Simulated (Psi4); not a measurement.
# r2SCAN/cc-pVTZ run of CH3Br (bromomethane)

What is the vertical singlet–triplet gap of CH3Br (bromomethane) at r2SCAN/cc-pVTZ? 

Program for the calculation: Psi4 1.11.

2 further runs of the same task are left out: 2 set aside as unsound or not needed. Runs told in other sessions of the task aren't counted.

**Measured values to compare with.**

From NIST CCCBDB, for the gas: dipole moment 1.81 D.

The results are compared with them further down.

## Step 1: The molecule

CH3Br has 5 atoms, charge 0, and is taken as a singlet. As SMILES, `CBr`. The coordinates come from a PBE0-D4/def2-TZVP relaxation.

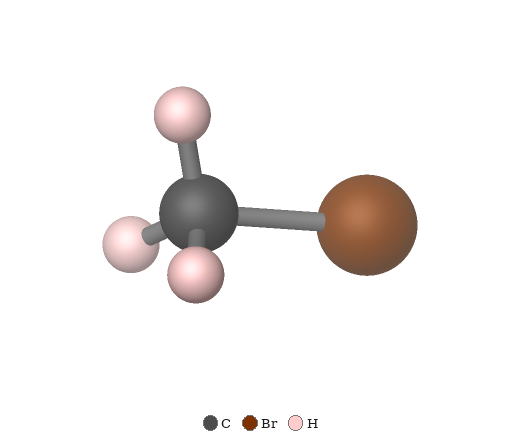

The structure, seen from a chosen angle (carbon dark grey, bromine brown, hydrogen pink).

## Step 2: The energy at r2SCAN/cc-pVTZ

File ch3br.xyz:

```xyz
5
CH3Br
C     -0.106300     0.123600     0.088400
Br     1.001100    -1.164400    -0.833200
H      0.516500     0.973700     0.351300
H     -0.506300    -0.354100     0.978000
H     -0.905000     0.421200    -0.584500
```

File calc.py:

```python
import psi4

psi4.set_memory(1600000000)
psi4.set_num_threads(1)
psi4.core.set_output_file('ch3br.out', False)

with open('ch3br.xyz') as f:
    atoms = ''.join(f.readlines()[2:])
m = psi4.geometry('0 1\n' + atoms + 'symmetry c1\nno_reorient\nno_com')

psi4.set_options({
    'basis': 'cc-pVTZ',
    'puream': True,
    'e_convergence': 1e-09,
    'd_convergence': 1e-08,
    'scf_type': 'pk',
    'dft_radial_points': 99,
    'dft_spherical_points': 590,
})

e_tot, wfn = psi4.energy("r2scan", return_wfn=True)
psi4.oeprop(wfn, "DIPOLE", "QUADRUPOLE", "MULLIKEN_CHARGES", title="R2SCAN")
print(f'r2scan energy: {e_tot:.10f} Eh')
```

On the command line:

```console
python calc.py
```

ch3br.out:

```text
[...]
  Running in c1 symmetry.
[...]
  Nuclear repulsion =   89.459743213779106
[...]
  Multiplicity = 1
[...]
  Nalpha       = 22
  Nbeta        = 22
[...]
    Number of basis functions: 115
[...]
   @RKS iter   1: -2613.68312978928316   -1.31021e+00   1.11315e-02 DIIS/ADIIS
[...]
   @RKS iter  11: -2614.08410700071590   -1.81899e-12   6.19379e-10 DIIS
[...]
    Orbital Energies [Eh]
    ---------------------
    Doubly Occupied:
       1A   -482.226070     2A    -62.300419     3A    -56.082313
       4A    -56.078763     5A    -56.078763     6A    -10.090668
       7A     -8.627529     8A     -6.433394     9A     -6.420707
      10A     -6.420707    11A     -2.531743    12A     -2.528448
      13A     -2.528448    14A     -2.519176    15A     -2.519176
      16A     -0.773942    17A     -0.639311    18A     -0.416620
      19A     -0.416596    20A     -0.368057    21A     -0.255103
      22A     -0.255100
[...]
  @RKS Final Energy: -2614.08410700071590
   => Energetics <=
    Nuclear Repulsion Energy =             89.4597432137791060
    One-Electron Energy =               -3813.5582221008075976
    Two-Electron Energy =                1207.8306883110753915
    DFT Exchange-Correlation Energy =     -97.8163164247627606
    Empirical Dispersion Energy =           0.0000000000000000
    VV10 Nonlocal Energy =                  0.0000000000000000
    Total Energy =                      -2614.0841070007159033
[...]
 Multipole Moments:
 ------------------------------------------------------------------------------------
     Multipole            Electronic (a.u.)      Nuclear  (a.u.)        Total (a.u.)
 ------------------------------------------------------------------------------------
 L = 1.  Multiply by 2.5417464519 to convert [e a0] to [Debye]
 Dipole X            :        -63.7550002           63.3169746           -0.4380256
 Dipole Y            :         74.1551103          -73.6456507            0.5094597
 Dipole Z            :         53.0629558          -52.6984145            0.3645413
 Magnitude           :                                                    0.7643991
 L = 2.  Multiply by 1.3450342976 to convert [e a0^2] to [Debye ang]
 Quadrupole XX       :       -149.8085621          130.2973618          -19.5112002
 Quadrupole XY       :        145.3347876         -144.9018498            0.4329377
[...]
  Mulliken Charges: (a.u.)
   Center  Symbol    Alpha    Beta     Spin     Total
       1     C     3.09099  3.09099  0.00000 -0.18197
       2    BR    17.56978 17.56978  0.00000 -0.13955
       3     H     0.44642  0.44642  0.00000  0.10716
       4     H     0.44642  0.44642  0.00000  0.10717
       5     H     0.44640  0.44640  0.00000  0.10720
   Total alpha = 22.00000, Total beta = 22.00000, Total charge = -0.00000
```

On the terminal:

```text
r2scan energy: -2614.0841070007 Eh
```

Wall time 42 s (1 thread of Intel Xeon 6975P-C (Granite Rapids), shared host); peak memory 1.5 GiB.

## Step 3: The triplet: energy and gradient at U-r2SCAN/cc-pVTZ

File job.dat:

```
memory 1600 MB

molecule system {
  0 3
  C
  Br 1 r2
  H 1 r3 2 a3
  H 1 r4 3 a4 2 d4
  H 1 r5 4 a5 3 d5

  r2 = 1.932518
  r3 = 1.086124
  a3 = 107.96889
  r4 = 1.086087
  a4 = 110.92702
  d4 = 118.1162
  r5 = 1.085947
  a5 = 110.92842
  d5 = -123.76017
  symmetry c1
}

set {
  basis                cc-pVTZ
  reference            uks
  puream               true
  e_convergence        1e-09
  d_convergence        1e-08
  scf_type             pk
  dft_radial_points    99
  dft_spherical_points 590
  maxiter              100
}

result, w = gradient("r2scan", return_wfn=True)
```

On the command line:

```console
psi4 -n 1 job.dat job.out
```

job.out, shortened:

```text
[...]
  Running in c1 symmetry.
[...]
  Nuclear repulsion =   89.459743713865976
[...]
  Multiplicity = 3
[...]
  Nalpha       = 23
  Nbeta        = 21
[...]
    Number of basis functions: 115
[...]
   @UKS iter   1: -2613.37550902128442   -1.00259e+00   1.16064e-02 DIIS/ADIIS
[...]
   @UKS iter  45: -2613.87611777299389   -3.18323e-12   2.45225e-09 DIIS
[...]
   @S^2 Observed:                2.006717729E+00
[...]
  @UKS Final Energy: -2613.87611777299389
   => Energetics <=
    Nuclear Repulsion Energy =             89.4597437138659757
    One-Electron Energy =               -3811.7856037671890590
    Two-Electron Energy =                1206.2732446658105800
    DFT Exchange-Correlation Energy =     -97.8235023854812766
    Empirical Dispersion Energy =           0.0000000000000000
    VV10 Nonlocal Energy =                  0.0000000000000000
    Total Energy =                      -2613.8761177729938936
  UHF NO Occupations:
  HONO-2 :   21  A 1.9988239
  HONO-1 :   22  A 1.0000000
[...]
 Multipole Moments:
 ------------------------------------------------------------------------------------
     Multipole            Electronic (a.u.)      Nuclear  (a.u.)        Total (a.u.)
 ------------------------------------------------------------------------------------
 L = 1.  Multiply by 2.5417464519 to convert [e a0] to [Debye]
 Dipole X            :         -0.0205673           -0.0002055           -0.0207728
 Dipole Y            :          0.0111959            0.0001408            0.0113368
 Dipole Z            :          7.9632199           -8.1730850           -0.2098651
 Magnitude           :                                                    0.2111952
[...]
  -Total Gradient:
     Atom            X                  Y                   Z
    ------   -----------------  -----------------  -----------------
       1       -0.015070614653     0.008192689598     0.110338913723
       2        0.002151341877    -0.001175991956    -0.123083148914
       3        0.005201731888    -0.006575989044     0.004417842988
       4        0.008381075899    -0.000995831467     0.004437341499
       5       -0.000674899099     0.000561090936     0.004250684568
[...]
```

Run time: 3.7 min. Hardware: 1 thread of Intel Xeon 6975P-C (Granite Rapids), shared host; peak memory 1.5 GiB.

## Step 4: Results

At r2SCAN/cc-pVTZ:

| quantity | value |
| --- | --- |
| singlet: total energy | -2614.08411 Eh |
| singlet: dipole moment | 1.94 D |
| singlet: HOMO energy | -6.94 eV |
| singlet: LUMO energy | -0.68 eV |
| singlet: HOMO–LUMO gap | 6.26 eV |
| triplet: total energy | -2613.87612 Eh |
| triplet: dipole moment | 0.54 D |
| triplet: HOMO energy (highest over α and β) | -1.79 eV |
| triplet: ⟨S²⟩ | 2.007 |
| triplet: largest force on an atom | 6.330 eV/Å |
| vertical energy of the triplet above the singlet | 5.660 eV |

At this shape the triplet lies 5.66 eV (131 kcal/mol) above the singlet. Mulliken charges (singlet) run from -0.18 on C1 to +0.11 on H5; they depend strongly on the basis. At r2SCAN/cc-pVTZ: The measured dipole moment is 1.81 D (NIST CCCBDB); the computed value is 0.13 D (7 %) too high.
